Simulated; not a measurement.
## Single-point calculation of SnO2

- system: SnO2 (12 atoms in the cell)
- method: DFT LDA, scalar-relativistic, plane waves, PAW, no spin polarisation

The structure derives from a Materials Project entry. It belongs to a series of runs on one base structure; here: band edges sought over the zone. Figures and captions count atoms from 1; the log counts them from 0 in places.

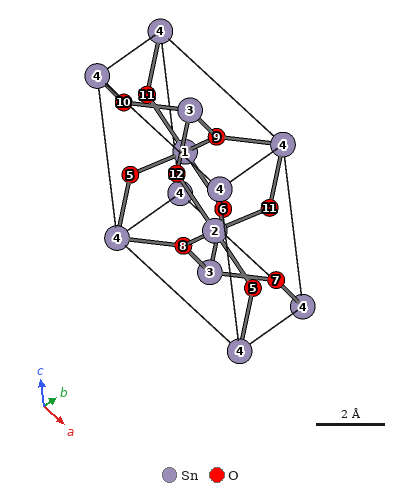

**Figure 1.** The structure as given in the input (ball-and-stick view of the cell of the calculation, seen slightly off an axis; atoms are numbered from 1 in the order of the input). An atom can appear more than once, as a periodic image.

**Input file**
```yaml
crystal:
  lattice:
    - [-4.721271481, 0.0, 3.1900194029]
    - [4.721271481, 0.0, 3.1900194029]
    - [0.0, 4.7242464819, -3.1900194029]
  atoms:
    - { symbol: Sn, position: [0.25, 0.75, 0.5] }
    - { symbol: Sn, position: [0.75, 0.25, 0.5] }
    - { symbol: Sn, position: [0.5, 0.5, 0.0] }
    - { symbol: Sn, position: [0.0, 0.0, 0.0] }
    - { symbol: O, position: [0.000502575, 0.306069544, 0.306572119] }
    - { symbol: O, position: [0.500502575, 0.806069544, 0.306572119] }
    - { symbol: O, position: [0.943930456, 0.749497425, 0.193427881] }
    - { symbol: O, position: [0.443930456, 0.249497425, 0.193427881] }
    - { symbol: O, position: [0.556069544, 0.750502575, 0.806572119] }
    - { symbol: O, position: [0.056069544, 0.250502575, 0.806572119] }
    - { symbol: O, position: [0.999497425, 0.693930456, 0.693427881] }
    - { symbol: O, position: [0.499497425, 0.193930456, 0.693427881] }
basis:
  ecutwfc: 420
kpoints:
  mp_grid: { grid: [8, 8, 8] }
  band_path: { path: [VBM, CBM], npoints: 2 }
hamiltonian:
  xc: lda
scf:
  occupations: { method: gaussian, width: 0.1 }
output:
  forces: true
  stress: true
  eigenvalues: true
checkpoint:
  read: start.run
  write: ck
  compress: false
  write_wavefunctions: false
  write_every: 100000
```

Command:
```bash
dft run input.yaml --threads 2 --pin off --max-ram 5120MiB --backend cpu --events-out ev --progress --plain --runs-dir out
```

**Output**
```
Engine: dft, x86_64-unknown-linux-gnu
Pseudopotentials: kind: paw
Pseudopotential: Sn, paw, valence charge 14, recommended cutoff 420 eV (normal), Sn.paw
Pseudopotential: O, paw, valence charge 6, recommended cutoff 420 eV (normal), O.paw
Functional definition: SPW92
  exchange = slater_x
  correlation = pw_c
Crystal: 12 atoms, lattice volume = 142.303 Å³
Basis set: ecut = 420 eV, 2795 PW (Γ)
Bands: 64, of which v1, the nominal top of the filled ones, is band 52 counted from 1 (51 counted from 0)
Symmetry: 16 space group operations
Space group: Pnnm (ITA 58), of the structure as read, at distance tolerance 5.2e-5 Å
k-points: 95 of 512
Non-local potential: Sn, projectors of the file, l = 0: 2, l = 1: 2, l = 2: 2, l = 3: 2
Non-local potential: O, projectors of the file, l = 0: 2, l = 1: 2, l = 2: 1
PAW form: soft (Blöchl's): semilocal exchange-correlation on the pseudo side does not see the compensation charge
PAW frozen core: Sn, regenerated for the run's functional, and the local potential with it (the file was generated under x = pbe(κ = 0.804, μ = 0.2195149727645171), c = pbe(β = 0.06672455060314922))
PAW frozen core: O, regenerated for the run's functional, and the local potential with it (the file was generated under x = pbe(κ = 0.804, μ = 0.2195149727645171), c = pbe(β = 0.06672455060314922))
PAW one-centre angular grid: Sn, 590 points (default); XC on 64 Gauss nodes
PAW one-centre angular grid: O, 110 points (default); XC on 64 Gauss nodes
Initial density: read from a saved state, or passed on in memory by an earlier SCF of this step, an earlier step, the calling program or the single point that the run made first
Initial wavefunctions: pseudopotential atomic-orbital guess
Functional: x = slater, c = lda
iter 1 solved again at ethr=8.26e-8 eV; its pass at ethr=3.10e-3 eV (dr2=8.59e-5 eV) is discarded
SCF iter   1: F=—  HF=-27960.725832 eV  |F-HF|=—  |Δ(HF+E_count)|=         —  Δρ=1.21e-6  dr2=1.60e-9  ethr=8.26e-8  ⟨swp⟩=3.4  Hψ=41997  notcnv=0
eigensolver tolerance schedule: the retry pair's looser diagonalisation over-reported the residual by 53816.72 of it (diagonalisation noise at an unbounded share of the residual, at the tolerance the schedule requests for it); recorded, not acted on — ethr = c·dr2/N_el stays at c = 1.0e-1
preconditioner: auto → Resta (q_TF=auto, 2.589 Å⁻¹)  ε∞=3.7  [insulator: Δε(μ)=1.161 eV  Ē_g=19.495 eV  σ=0.100 eV  W_gap=1.00  n_scr=42 (ndim 8)  ℏωp=31.7 eV  f_vac=0.017  D(μ)=0.00/eV (n_scr^D=0)  ε∞_Penn≈3.7]
SCF iter   2: F=-27960.725832 eV  HF=-27960.725832 eV  |F-HF|=5.82e-10  |Δ(HF+E_count)|=   3.82e-9  Δρ=7.94e-7  dr2=6.84e-10  ethr=1.53e-12  ⟨swp⟩=10.4  Hψ=28816  notcnv=0
SCF 1 converged in 2 iterations: F = -27960.725832 eV  dr2 = 6.84e-10
  greatest PAW one-centre occupation: 0.998 electrons in one spin orbital (limit 2), on the Sn atom at site 3 (counted from 0), in its partial waves of l = 2
NSCF: frozen V_eff on 46 k-points
NSCF: frozen V_eff on 46 k-points
NSCF: frozen V_eff on 13 k-points
NSCF: frozen V_eff on 4 k-points
NSCF: frozen V_eff on 4 k-points
NSCF: frozen V_eff on 4 k-points
NSCF: frozen V_eff on 4 k-points
NSCF: frozen V_eff on 4 k-points
NSCF: frozen V_eff on 3 k-points
SCF converged after 2 iterations
Free energy (F): -27960.725832 eV
Harris-Foulkes:  -27960.725832 eV  (|F-HF|=5.82e-10)
Internal energy: -27960.725832 eV  (E = F + TS)
E sigma→0 (E₀):  -27960.725832 eV
Fermi energy:    9.825336 eV
--- Per-component energies (eV) ---
  E_band       = -254.431196
  E_kinetic    = 2163.263349
  E_local      = -5701.675301  (includes V_loc(G=0)·N_el)
  E_nonlocal   = 302.136717
  E_hartree    = 2950.299731
  E_xc         = -2084.185917
  E_vxc        = -1129.095574  (∫ρ·V_xc dr)
  E_paw        = -17205.593111  (= ΣΔE_a)
  E_vpaw       = -1789.679526  (= ΣTr[D̂ρ^β])
  E_aug_tail   = 0.020384  (compensation charges beyond the density's cutoff)
  E_ewald      = -8387.466649
  E_core_change = 2.474965  (= ΣΔE_core)
  E_smearing   = -0.000000  (= −TS)
  E_closure    = -0.000000  (closes the sum)
  Σ components = -27960.725832   (vs F -27960.725832, Δ=0.00e0)
--- Forces (eV/Å), atoms counted from 1 ---
  atom   1  Sn     0.00000000     0.00000000     0.00000000
  atom   2  Sn     0.00000000     0.00000000     0.00000000
  atom   3  Sn    -0.00000000    -0.00000000     0.00000000
  atom   4  Sn    -0.00000000    -0.00000000     0.00000000
  atom   5  O      0.00055103    -0.00187320     0.00000000
  atom   6  O      0.00055103    -0.00187320     0.00000000
  atom   7  O      0.00055103     0.00187320     0.00000000
  atom   8  O      0.00055103     0.00187320     0.00000000
  atom   9  O     -0.00055103    -0.00187320    -0.00000000
  atom  10  O     -0.00055103    -0.00187320     0.00000000
  atom  11  O     -0.00055103     0.00187320    -0.00000000
  atom  12  O     -0.00055103     0.00187320    -0.00000000
  max |Σ_I F_I| component: 6.94e-18 eV/Å
--- Stress (GPa, compression-positive) ---
       -0.018423      -0.000000       0.000000
       -0.000000      -0.029523       0.000000
        0.000000       0.000000       0.030976
  P = ⅓ Tr σ = -0.0057 GPa (-0.057 kbar)
--- Band table (eV; the first three rows and the last of 95) ---
  k-point 0: bands = ["-11.7766", "-11.5067", "-11.5067", "-11.0453", "-11.0453", "-11.0028", "-10.7205", "-10.7019", "-10.7017", "-10.6190", "-10.5634", "-10.5634", "-10.5597", "-10.4836", "-10.4836", "-10.4637", "-10.4454", "-10.4454", "-10.4430", "-10.4429", "-9.5562", "-7.5943", "-7.5932", "-7.5363", "-7.5363", "-6.1629", "-6.1629", "-5.7357", "0.9579", "1.0511", "1.0511", "4.0882", "4.0882", "5.0625", "5.0779", "5.1676", "6.0322", "6.6199", "6.6199", "6.8120", "6.8120", "7.1674", "7.3134", "7.9741", "7.9751", "8.2604", "8.2604", "8.3989", "8.3989", "8.4436", "8.4445", "9.2448", "10.4059", "13.9514", "13.9514", "15.1953", "15.3378", "15.3437", "17.9089", "17.9089", "19.3690", "19.5041", "20.0201", "20.0201"]
  k-point 1: bands = ["-11.7525", "-11.5453", "-11.5453", "-11.0292", "-10.9868", "-10.9868", "-10.7202", "-10.7005", "-10.7005", "-10.6411", "-10.5650", "-10.5650", "-10.5556", "-10.4835", "-10.4835", "-10.4667", "-10.4445", "-10.4444", "-10.4438", "-10.4438", "-9.5068", "-7.7097", "-7.6178", "-7.6178", "-7.4958", "-6.1082", "-6.1082", "-5.7663", "1.0600", "1.1591", "1.1591", "4.1328", "4.1328", "4.7882", "5.1458", "5.2295", "5.9113", "5.9113", "6.1259", "7.0627", "7.3980", "7.3980", "7.4252", "7.9784", "7.9903", "8.0925", "8.2053", "8.2053", "8.3512", "8.3512", "8.4556", "9.1594", "10.8391", "14.1160", "14.1160", "15.0564", "15.4054", "15.5075", "17.9004", "17.9004", "19.5410", "19.6579", "19.9418", "19.9418"]
  k-point 2: bands = ["-11.6814", "-11.6160", "-11.6160", "-11.1170", "-10.8663", "-10.8663", "-10.7195", "-10.6974", "-10.6973", "-10.6805", "-10.5676", "-10.5676", "-10.5439", "-10.4834", "-10.4834", "-10.4757", "-10.4482", "-10.4481", "-10.4400", "-10.4400", "-9.3565", "-8.0079", "-7.7974", "-7.7974", "-7.2306", "-5.9961", "-5.9961", "-5.8879", "1.3695", "1.4673", "1.4673", "4.1197", "4.1754", "4.1754", "5.1778", "5.1778", "5.3808", "5.4097", "6.3941", "6.7912", "7.4222", "7.5928", "7.7127", "7.7127", "7.9895", "8.0135", "8.2053", "8.2053", "8.2462", "8.2462", "8.4867", "8.9439", "11.7157", "14.5771", "14.5771", "14.7802", "15.6143", "15.7821", "17.7791", "17.7791", "19.8794", "19.9172", "19.9172", "20.0969"]
  k-point 94: bands = ["-11.5168", "-11.5168", "-11.4918", "-11.4918", "-11.0278", "-11.0278", "-10.7046", "-10.7046", "-10.6933", "-10.6933", "-10.5603", "-10.5603", "-10.5026", "-10.5026", "-10.4910", "-10.4910", "-10.4521", "-10.4521", "-10.4417", "-10.4417", "-7.7423", "-7.7423", "-7.7327", "-7.7327", "-7.6722", "-7.6722", "-6.0720", "-6.0720", "1.8532", "1.8532", "3.6941", "3.6941", "4.8970", "4.8970", "5.2435", "5.2435", "5.4273", "5.4273", "6.1318", "6.1318", "6.5440", "6.5440", "7.1868", "7.1868", "7.5228", "7.5228", "7.8905", "7.8905", "7.9627", "7.9627", "8.3321", "8.3321", "13.9641", "13.9641", "15.2913", "15.2913", "16.5798", "16.5798", "18.7967", "18.7967", "19.6621", "19.6621", "20.0798", "20.0798"]
```

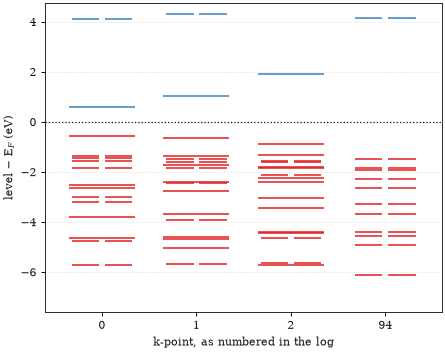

**Figure 2.** Kohn–Sham levels near the Fermi level (dotted) at the few k-points that the log prints; levels within 0.02 eV of each other stand side by side. Among these points the highest filled and lowest empty levels are 1.16 eV apart, which is the gap on the mesh.

**Results in brief**

```json
{"quantity": "outcome", "value": "converged"}
{"quantity": "space group (tolerance 0.01 Å)", "value": "P4₂/mnm (136)"}
{"quantity": "electrons treated", "value": "104"}
{"quantity": "free energy", "value": "−27960.7258 eV"}
{"quantity": "Fermi energy", "value": "9.825 eV"}
{"quantity": "gap on the k-point mesh", "value": "1.16 eV"}
{"quantity": "gap on the band path", "value": "1.16 eV"}
{"quantity": "pressure", "value": "−0.01 GPa"}
{"quantity": "largest force (length of the vector)", "value": "0.002 eV/Å"}
{"quantity": "hardware", "value": "2 threads of AMD EPYC (Zen 3), 189 GiB of memory available, shared host"}
{"quantity": "wall time", "value": "2.1 min (CPU time 2.8 min)"}
{"quantity": "peak memory", "value": "0.83 GiB"}
```
